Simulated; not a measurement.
# A point defect in SnO2: what the electrons do

Supercell: a = 7.42 Å, b = 7.42 Å, c = 11.42 Å, α = 73.13°, β = 73.13°, γ = 79.37°.

Theory: DFT PBE, scalar-relativistic, plane waves, PAW.

Core electrons are frozen (PAW), so the maps are meaningful between the atoms, not at the nuclei.

### 1. The defect

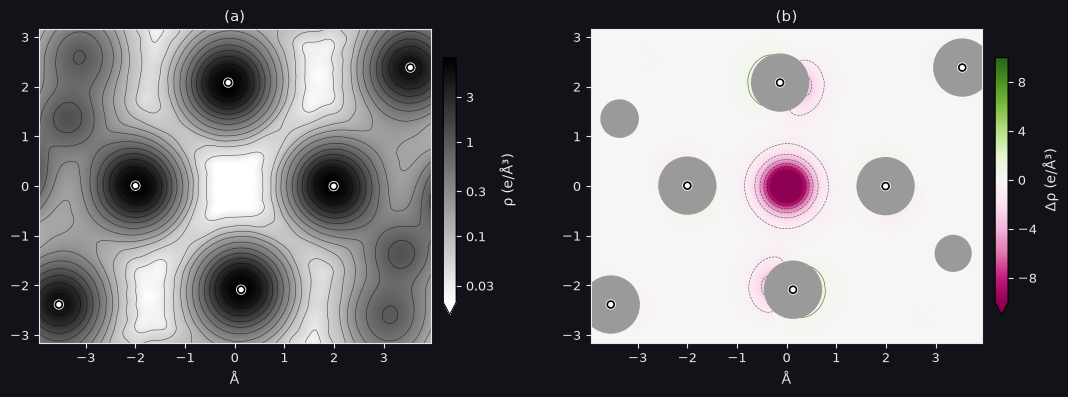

A point defect in SnO2, in a 48-site supercell (relaxed): (a) valence pseudo-density and (b) its difference from the perfect crystal, on a plane through the defect site (centre) and two of its neighbours; periodic copies of the defect may show near the edges. Circles mark nuclei; grey discs cover the cores in (b).

Host space group P4_2/mnm; k mesh 2×2×1, Gaussian smearing of 0.05 eV; spin-polarised. Periodic copies of the defect are only 7.4 Å apart, so its states may overlap. The defect started at one place with small seeded moments; other sites and spin states weren't tried.

Question: Which defect is it: a tin vacancy, interstitial H or an oxygen vacancy?

Answer: A tin vacancy: the site holds no atom, and the density that its bonds or shells gave is missing. Counted by group (filled d shells left out), the cell holds 4 valence electrons fewer than the perfect one.

### 2. Spin

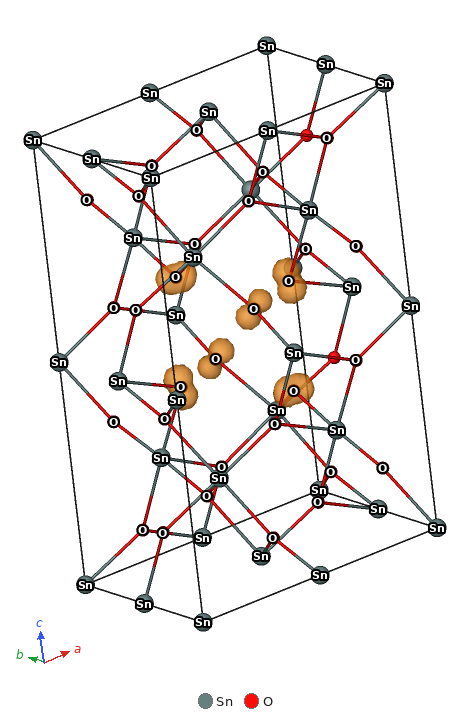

A tin vacancy in SnO2 (48-site supercell, relaxed). Spin density (up less down): orange surfaces at +0.4, none at −0.4 e/Å³, in the supercell (defect at the centre) seen slightly off an axis.

Question: How large is the moment, and where does it sit?

Answer: The supercell carries 4.0 μB. The unpaired spin is localised: about 80 % of it stands above the even share that like atoms far from the site hold, and about 80 % lies on the six atoms within 2.2 Å of the site, out of 47. The largest shares are on two O atoms 2.0 Å from the site (30 % together) and four O atoms 2.1 Å from the site (50 % together). Shares are sums over atomic cells sized by the Bader volumes. Semilocal functionals spread out holes in oxides and halides, where they can trap themselves on one or two anions.

### 3. Changing the charge

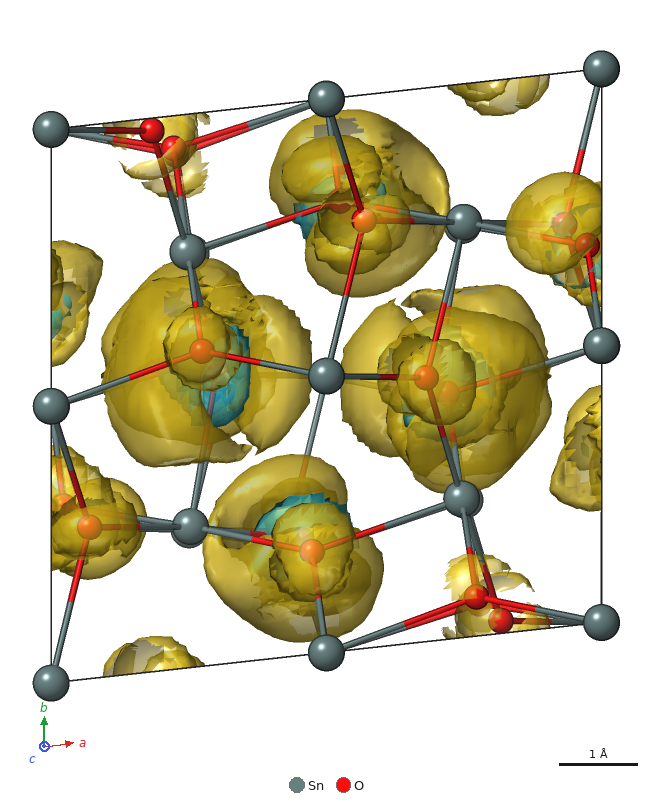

A tin vacancy in SnO2 (48-site supercell, charge −1 at the neutral defect's positions). Change of density from the neutral defect, for each electron added, positive where density is gained: yellow surfaces at +0.004 and cyan ones at −0.004 1/Å³, in the supercell (defect at the centre) seen along the c axis (the regions close to the nuclei are left out). Cores are masked to 0.9 Å (Sn) and 0.6 Å (O).

Host space group P4_2/mnm; k mesh 2×2×1, Gaussian smearing of 0.05 eV; spin-polarised; the charge is compensated by a uniform background, with no correction for the cell's size. Periodic copies of the defect are only 7.4 Å apart, so its states may overlap. The defect started at one place with small seeded moments; other sites and spin states weren't tried.

Question: Where does the charge come from or go?

Answer: The map is the change of the whole density, so it holds the host's screening as well as the carrier: about 25 % of it stands above the even share that like atoms far from the site hold, and about 35 % lies on the six atoms within 2.2 Å of the site, out of 47. The largest shares are on four O atoms 2.1 Å from the site (25 % together).
- Shares are sums over atomic cells sized by the Bader volumes.
- The moment goes from 4.0 to 3.0 μB.
- The moment changes by about one μB, so the electron added is of one spin; this alone doesn't say whether it belongs to the defect or to a host band.
- The neutral cell has no gap at its Fermi level: its highest electrons sit in a partly filled band, so moments needn't be whole; PBE's narrow gaps, its spreading of carriers and the small cell can add to this.

Timing: 4 timed runs behind this (inputs of 47 to 48 atoms) took 7.6 s to 9.2 min of wall time each, on 4 threads of Arm Neoverse V1. Launch command: `dft run input.yaml --threads 4 --pin off --max-ram 10240MiB --backend cpu --events-out ev --progress --plain --runs-dir out`. The machines were shared with other jobs. The program was a development build.
